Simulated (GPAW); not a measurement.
Consider Tl2S (Carlinite, P-3m1).

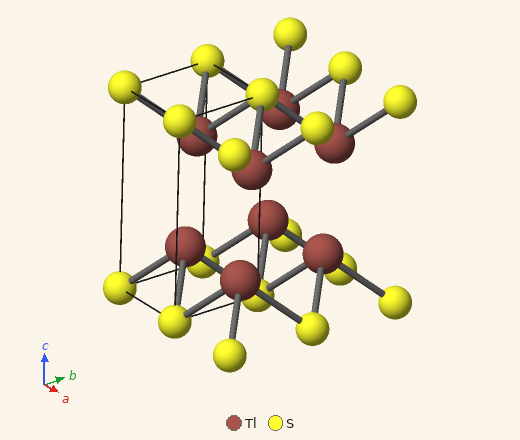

The structure (thallium brown, sulfur yellow). Bonds to atoms that aren't drawn are left out. 2×2×1 cells are drawn. Some periodic images of atoms are drawn too.

```xyz
3
Lattice="4.0500 0.0000 0.0000 -2.0250 3.5074 0.0000 0.0000 0.0000 6.0633" Properties=species:S:1:pos:R:3 pbc="T T T"
Tl    2.0250    1.1691    1.6626
Tl    0.0000    2.3383    4.4008
S     0.0000    0.0000    0.0000
```

Absorber: atom 3, with 6 Tl at 2.87 Å (octahedral, site symmetry -3m). Method: GPAW, PBE, excited-electron core hole (neutral cell), 9-atom cell with 7.0 Å between holes, 4×4×4 k points, dipole transitions, Gaussian full width 0.9 eV up to 4 eV, rising linearly to 3.5 eV at 25 eV, without spin-orbit coupling.

Q: What does the S K edge look like?

Main maxima up to 24 eV above the zero (height): 1.6 eV (1.95), 4.3 eV (2.26), 12.6 eV (1.17), 15.4 eV (1.15) and 23.3 eV (1.63). A K edge sees empty p states on the absorber. The total-energy difference is 2482.43 eV. One term is added: -16.94 eV, since the hole is spin-paired here and a spin-polarised one costs that much less in the free atom (computed apart). The photon energy is then 2465.49 eV. The functional leaves an error of a few eV in such absolute values.

The S K spectrum (energy from the lowest empty level; intensity scaled to a mean of 1 over the first 20 eV; polarised curves are means over the symmetry-equivalent atoms):

```
E (eV)  isotropic  ε ⊥ c  ε ∥ c
  -2.0       0.00   0.00   0.00
  -0.5       0.05   0.06   0.01
   1.0       1.57   1.68   1.35
   2.5       1.18   1.03   1.48
   4.0       2.13   2.43   1.52
   5.5       1.27   1.09   1.64
   7.0       0.30   0.34   0.23
   8.5       0.19   0.22   0.13
  10.0       0.40   0.40   0.41
  11.5       0.90   0.88   0.94
  13.0       1.14   1.05   1.34
  14.5       1.10   1.09   1.12
  16.0       1.12   1.15   1.07
  17.5       0.91   0.93   0.88
  19.0       0.85   0.86   0.82
  20.5       1.05   1.09   0.96
  22.0       1.45   1.50   1.34
  23.5       1.62   1.64   1.58
  25.0       1.34   1.28   1.47
  26.5       0.98   0.90   1.16
  28.0       0.85   0.82   0.89
  29.5       0.83   0.87   0.75
  31.0       0.85   0.91   0.71
```

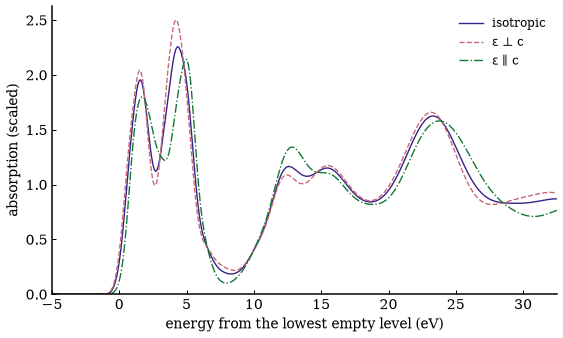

The S K edge.

The unit cell's mesh shows no gap over 0.35 eV. That is right for a metallic compound; for a small-gap or correlated insulator it would be the fault of the functional or of the assumed magnetic order, and the hole would be screened too well. The mesh is coarse (0.27 Å⁻¹ between points), so small maxima may be mesh ripples. Lifetime broadening is put in by hand, and intensities beyond about 20 eV depend on it and on the partial waves. The structure is a published determination, not relaxed.

What the underlying runs cost (GPAW, PBE, Tl2S, cutoff 430 eV), all on 4 MPI ranks of Intel Xeon Platinum 8488C (Sapphire Rapids), shared host:

| run | atoms | k-mesh | spectrum's k-mesh | empty bands | core hole | wall time |
| --- | --- | --- | --- | --- | --- | --- |
| SCF | 3 | 7×7×4 | – | – | – | 7.9 s |
| core-level spectrum | 9 | 3×3×3 | 4×4×4 | 156 | XCH | 2.6 min |

[Banner, clock and machine lines of the logs are left out without a mark of their own.]

[Logs are printed without paths, hosts, clocks, repeated set-up lines and the standing remarks that a program may print on its own settings, such as how far it seeks lower states.]

[Hosts, paths, dates, database ids (printed as entryN), source tags and the programs' standing remarks are cut or masked in the printed files.]

[Lists of maxima count a maximum above −3 eV only where it reaches 4 % of the highest in the window and stands out from its surroundings by 2 % of it (1.5 % where it reaches 55 %); shoulders and weaker maxima are passed over, and of the rest the first, up to two pre-edge ones and the few strongest are named.]
